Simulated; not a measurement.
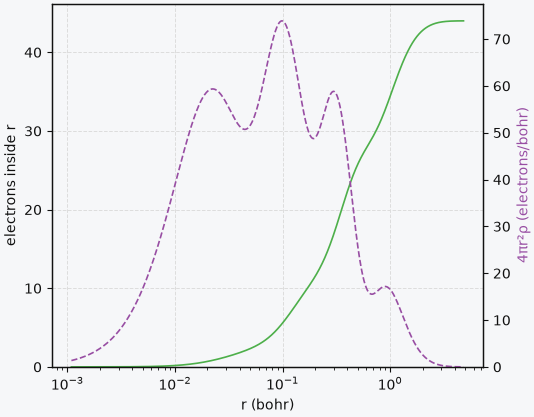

System: the palladium ion Pd²⁺, configuration [Kr] 4d8 (4d3/2: 3, 4d5/2: 5). The calculation used the in-house radial solver at this level: Dirac Kohn-Sham, PBE, spin-unpolarised, spherical densities, finite nucleus.

```
Z 46
configuration [Kr] 4d3 4d5
relativity Dirac
functional pbe,pbe
spin unpolarised
j_filling energy
nucleus finite rms 4.5318 fm
c 137.035999084
```

The plot shows the number of electrons inside radius r (solid) and the radial density 4πr²ρ (dashed).

Question: What does the plot show?

Answer: The count levels off at 44 electrons. Half of them lie within 0.394 bohr, 90 % within 1.40 bohr and 99 % within 2.48 bohr. The radial density has minima at 0.0446, 0.193 and 0.678 bohr, where the count stands at 2.0, 11.1 and 29.0; these part the shells that the density resolves.

Run time: the run behind this took 0.1 s of wall time on one thread (processor not recorded).
